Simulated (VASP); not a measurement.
# Electron bands of CdSe by PBE and TB-mBJ

Cadmoselite (CdSe), hexagonal, space group P6₃mc (No. 186), with a = 4.320 Å and c = 7.059 Å. The same cell and path were run with PBE and TB-mBJ in VASP. Each set has its zero at its own valence-band top.

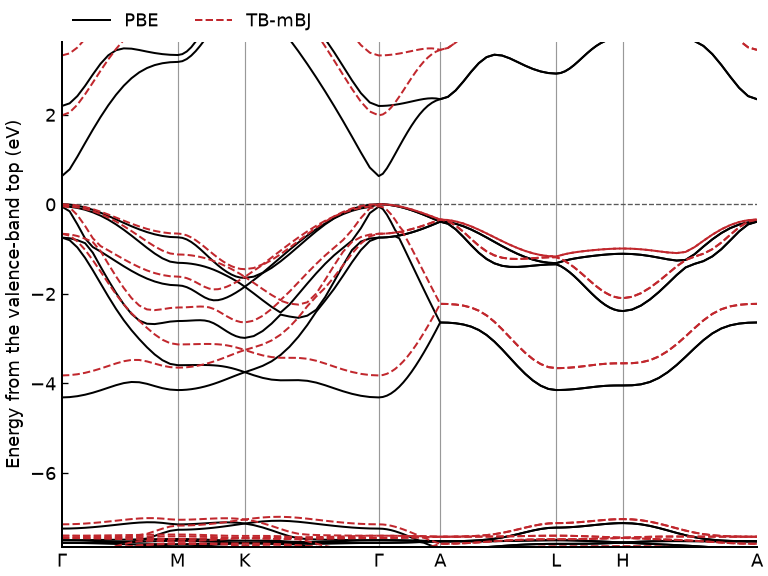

| functional | gap on the path (eV) | smallest vertical gap (eV) | valence top | conduction bottom |
| --- | --- | --- | --- | --- |
| PBE | 0.63 | 0.63 | Γ | Γ |
| TB-mBJ | 1.99 | 1.99 | Γ | Γ |

TB-mBJ gives the widest gap on this path, 1.99 eV, and PBE the narrowest, 0.63 eV: 1.36 eV apart. Both band edges stay at the same points. The run leaves out spin–orbit coupling, which splits some of these bands by up to a few tenths of an eV.

Unless a measurement is named, the values are calculated.

What the underlying runs cost (VASP, SCF and bands, CdSe, 4 atoms, k-mesh 6×6×3, cutoff 400 eV), all on 4 MPI ranks of AMD EPYC 7R43 (Zen 3), shared host:

| level | wall time |
| --- | --- |
| PBE+D3(BJ) | 51 s |
| TB-mBJ | 1.8 min |
